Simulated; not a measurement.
GdZnGe: geometry relaxation (part 1 of 4)

GdZnGe (P6₃/mmc, 12 atoms in the cell), computed with DFT PBEsol, scalar-relativistic, plane waves, PAW, spin-polarised.

The structure derives from a Materials Project entry. Figures and captions count atoms from 1; the log counts them from 0 in places.

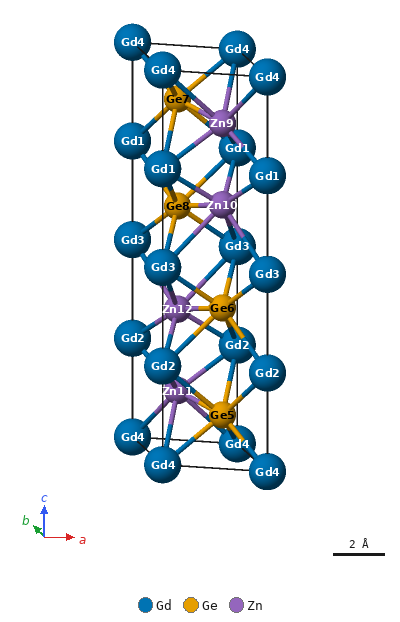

Fig. 1: The structure as given in the input (ball-and-stick view of the cell of the calculation, seen slightly off an axis; atoms are numbered from 1 in the order of the input). An atom can appear more than once, as a periodic image.

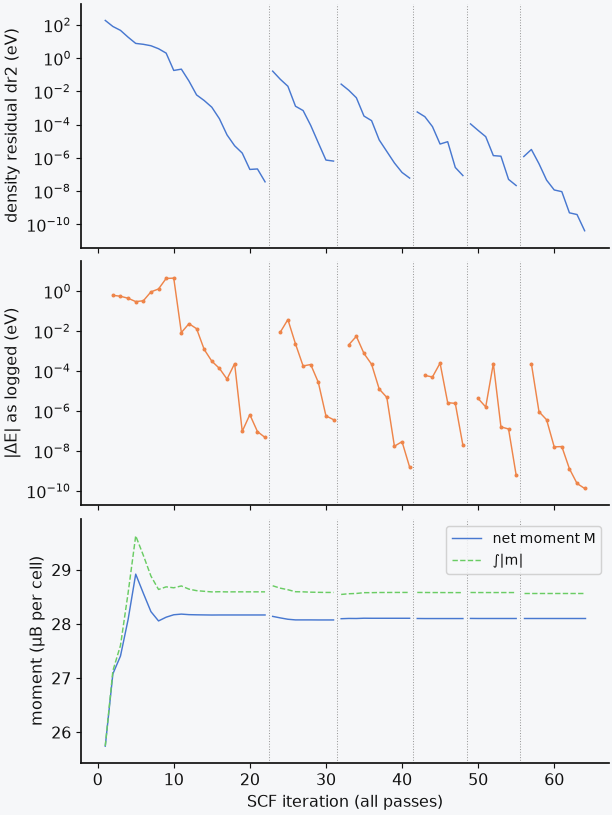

Fig. 2: Convergence of the self-consistent field: density residual dr2, size of the energy change and magnetic moment against the SCF iteration. The dotted lines part the SCF passes of the relaxation: geometry steps, rejected trials and re-solves on a re-selected basis. The 6 passes take 7 to 22 iterations each, 64 in all. The net moment goes from 25.7 to 28.1 μB per cell.

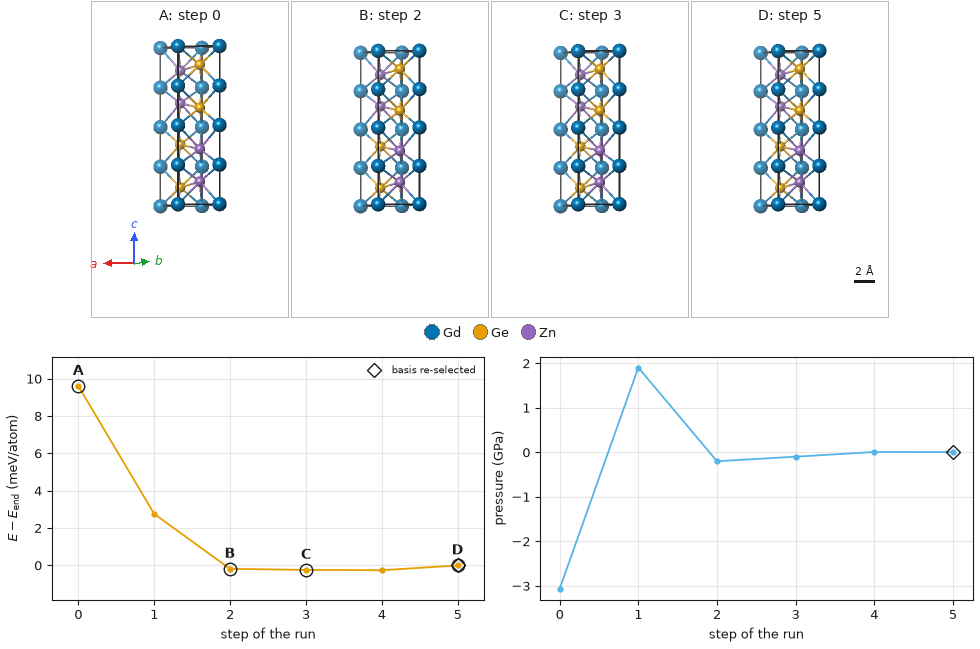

Fig. 3: Frames of the relaxation (ball-and-stick view of the cell of the calculation, seen at an oblique angle) above the curves, on which the letters mark them (the first geometry is step 0 here and step 1 in the log).

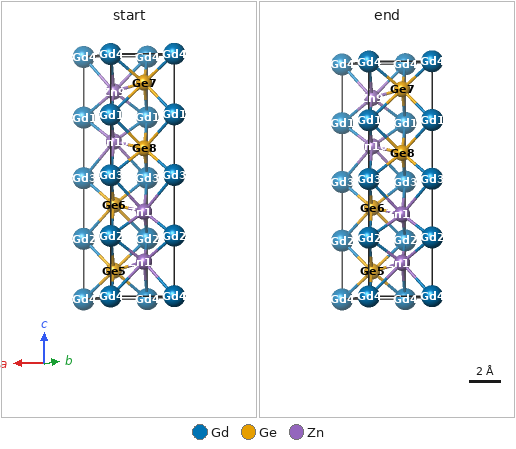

Fig. 4: Before (left) and after (right) the relaxation, at one scale (ball-and-stick view of the cell of the calculation, seen at an oblique angle). The atoms keep their places relative to the cell (all moves are under 0.005 Å). Cell: a = b 4.233 → 4.204 Å (−0.7 %), c 16.078 → 15.582 Å (−3.1 %). Volume −4.4 %. Distances before and after: Gd3–Zn10 3.398 → 3.336 Å, Gd1–Ge7 3.275 → 3.217 Å, Gd3–Ge6 3.059 → 3.013 Å, Gd1–Zn10 2.953 → 2.911 Å. The space group stays P6_3/mmc (No. 194). The energy falls by 9.9 meV per atom in 4 geometry steps. Largest force component: 0.017 eV/Å at the start, 0.00054 eV/Å at the end. The pressure goes from −3.06 to 0.01 GPa. A last SCF at the same geometry on a re-selected plane-wave basis shifts the energy by +0.3 meV per atom. (Atoms are counted from 1 in the order of the input.)

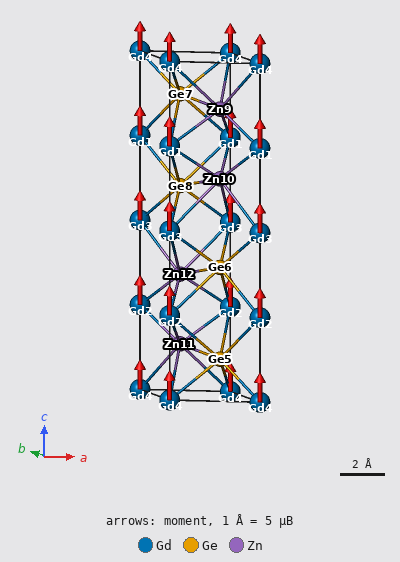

Fig. 5: Magnetic moments of the sites as red arrows (ball-and-stick view of the cell of the calculation, seen slightly off an axis; atoms are numbered from 1 in the order of the input); small moments hardly show. The run is collinear, so the axis drawn is arbitrary. Site moments: Gd3, Gd4 (6.96 μB); Gd1, Gd2 (6.95 μB). They are counted near the atoms and needn't add up to the moment of the cell.

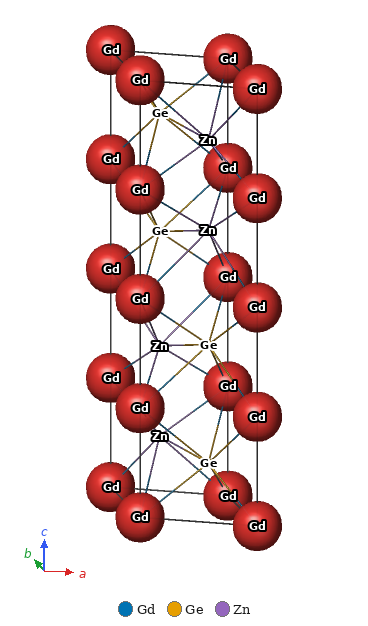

Fig. 6: Isosurface of the spin density at +0.3 e/Å³ (red), seen slightly off an axis. Sticks mark near contacts. The outline is the cell set on symmetry axes. The cell of the calculation (12 atoms) carries 28.1 μB net. The fields are those of the smooth PAW valence density.

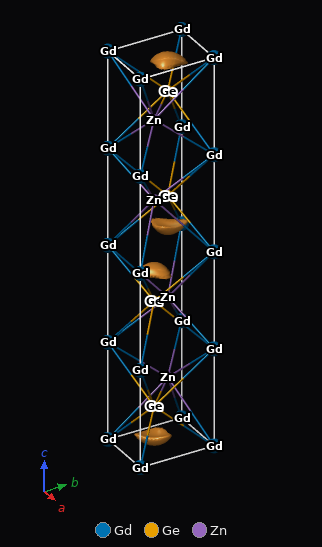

Fig. 7: Isosurface of the electron localisation function at 0.65 (orange), seen slightly off an axis. Core shells and regions of very low density are left out. Sticks mark near contacts. The outline is the cell set on symmetry axes. Profiles from the grid: Zn–Ge (2.48 Å): the ELF is about 0.50 at the midpoint; no shared electron pair. Gd–Zn (2.91 Å): the ELF is about 0.15 at the midpoint (no localised pair between them).

The input and output of the run follow.

**The input**
```yaml
crystal:
  lattice:
    - [4.23259505, 0.0, 0.0]
    - [-2.11629752, 3.66553483, 0.0]
    - [0.0, 0.0, 16.07804675]
  atoms:
    - { symbol: Gd, position: [0.0, 0.0, 0.75], spin: 7.66 }
    - { symbol: Gd, position: [0.0, 0.0, 0.25], spin: 7.66 }
    - { symbol: Gd, position: [0.0, 0.0, 0.5], spin: 7.65 }
    - { symbol: Gd, position: [0.0, 0.0, 0.0], spin: 7.65 }
    - { symbol: Ge, position: [0.6666666667, 0.3333333333, 0.11441839] }
    - { symbol: Ge, position: [0.6666666667, 0.3333333333, 0.38558161] }
    - { symbol: Ge, position: [0.3333333333, 0.6666666667, 0.88558161] }
    - { symbol: Ge, position: [0.3333333333, 0.6666666667, 0.61441839] }
    - { symbol: Zn, position: [0.6666666667, 0.3333333333, 0.8531302] }
    - { symbol: Zn, position: [0.6666666667, 0.3333333333, 0.6468698] }
    - { symbol: Zn, position: [0.3333333333, 0.6666666667, 0.1468698] }
    - { symbol: Zn, position: [0.3333333333, 0.6666666667, 0.3531302] }
basis:
  ecutwfc: 420
kpoints:
  mp_grid: { grid: [9, 9, 2] }
hamiltonian:
  xc: pbesol
scf:
  occupations: { method: gaussian, width: 0.05 }
  lower_state_search: "off"
output:
  forces: true
  stress: true
  eigenvalues: true
  populations: true
  hubbard: { sites: [{ species: Gd, l: f }] }
  write_density: true
  write_potential: true
  elf: true
  volumetric_format: npy
magnetization:
  spin_polarized: true
relax:
  adjacent_minimum: "off"
  f_tol: 0.005
  max_steps: 80
  cell: { stress_tol: 0.05 }
```

Run as:
```bash
dft run input.yaml --threads 8 --pin off --max-ram 14336MiB --backend cpu --events-out ev --progress --plain --runs-dir out
```

**The program's output**
```
Gd: projections on atomic orbitals take those of the free atom [Kr 4d10] 4f7 5s2 5p6 5d1 6s2, of charge +0.00 (hamiltonian.pseudopotentials.projection_atoms); the dataset's partial waves leave at most 2.5e-4 of an orbital's norm unspanned inside its sphere
Engine: dft, aarch64-unknown-linux-gnu
Pseudopotentials: kind: paw
Pseudopotential: Gd, paw, valence charge 18, recommended cutoff 420 eV (normal), Gd.paw
Pseudopotential: Ge, paw, valence charge 14, recommended cutoff 420 eV (normal), Ge.paw
Pseudopotential: Zn, paw, valence charge 12, recommended cutoff 420 eV (normal), Zn.paw
Functional definition: PBEsol
  exchange = pbesol_x
  correlation = pbesol_c
Crystal: 12 atoms, lattice volume = 249.446 Å³
Basis set: ecut = 420 eV, 4859 PW (Γ), exchange–correlation on 60×60×216 points (8 copies of the dense FFT grid, shifted against one another)
Bands: 124, of which v1, the nominal top of the filled ones, is band 88 counted from 1 (87 counted from 0)
Symmetry: 24 space group operations
Space group: P63/mmc (ITA 194), of the structure as read, at distance tolerance 6.3e-5 Å
Magnetic group: BNS 194.263 (UNI 1493), of the structure as read, at distance tolerance 6.3e-5 Å
k-points: 24 of 162
Non-local potential: Gd, projectors of the file, l = 0: 3, l = 1: 2, l = 2: 2, l = 3: 3
Non-local potential: Ge, projectors of the file, l = 0: 2, l = 1: 2, l = 2: 3, l = 3: 1
Non-local potential: Zn, projectors of the file, l = 0: 2, l = 1: 2, l = 2: 3, l = 3: 1
PAW form: soft (Blöchl's): semilocal exchange-correlation on the pseudo side does not see the compensation charge
PAW frozen core: Gd, regenerated for the run's functional, and the local potential with it (the file was generated under x = pbe(κ = 0.804, μ = 0.2195149727645171), c = pbe(β = 0.06672455060314922))
PAW frozen core: Ge, regenerated for the run's functional, and the local potential with it (the file was generated under x = pbe(κ = 0.804, μ = 0.2195149727645171), c = pbe(β = 0.06672455060314922))
PAW frozen core: Zn, regenerated for the run's functional, and the local potential with it (the file was generated under x = pbe(κ = 0.804, μ = 0.2195149727645171), c = pbe(β = 0.06672455060314922))
PAW one-centre angular grid: Gd, 590 points (default); XC on 64 Gauss nodes
PAW one-centre angular grid: Ge, 590 points (default); XC on 64 Gauss nodes
PAW one-centre angular grid: Zn, 590 points (default); XC on 64 Gauss nodes
Initial density: superposition of atomic densities (chi_scale 0.1, normalization cell, long waves kept (reshape's long-wave potential 0.03 eV rms))
Starting moments: Σ|m| = 30.62 μB on 4 of 12 sites
Initial wavefunctions: pseudopotential atomic-orbital guess
Functional: x = pbesol(κ = 0.804, μ = 0.12345679012345678), c = pbesol(β = 0.046)
```

The PBEsol cell relaxation behind this (12 atoms in its input) took 1.9 min (wall time) on 8 threads of Arm Neoverse V2, with a peak memory of 2.2 GiB. The host was shared, and the program was a development build.
